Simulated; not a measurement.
# The crystal structure of CSO

CSO (space group Cm, No. 8); a = 5.465 Å, b = 6.642 Å, c = 4.193 Å and β = 104.6°. Cell and atoms were relaxed with PBEsol.

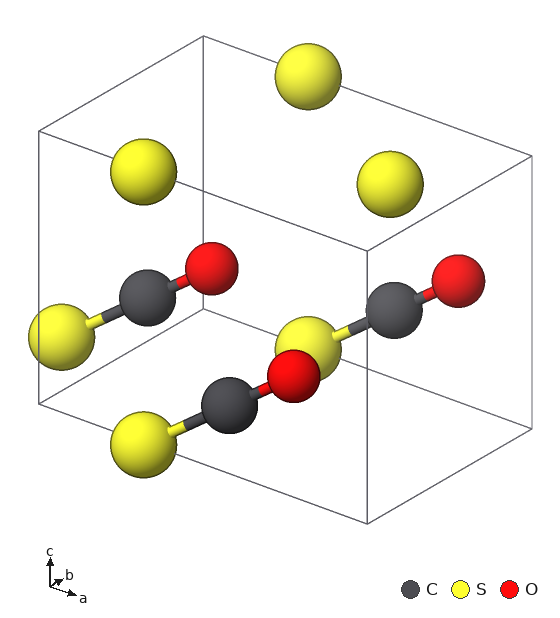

Thin lines mark the conventional cell. Atoms beyond the cell are drawn where they complete the neighbours of those inside.

Around each C lie one O and one S, in a straight line, one at 1.17 Å and one at 1.56 Å. Each S is bound to one C. Each O is bound to one C. The bonds drawn end within small groups of atoms, which aren't bound to one another.

The conventional cell holds 2 formula units in 147.3 Å³, which makes a density of 1.35 g/cm³. Whether CSO takes this structure at room conditions isn't tested here.

Measured cost: 23 s on 4 threads of Arm Neoverse V1, shared host (cell relaxation, PBEsol, CSO, 3 atoms, k-mesh 6×6×6, cutoff 420 eV).
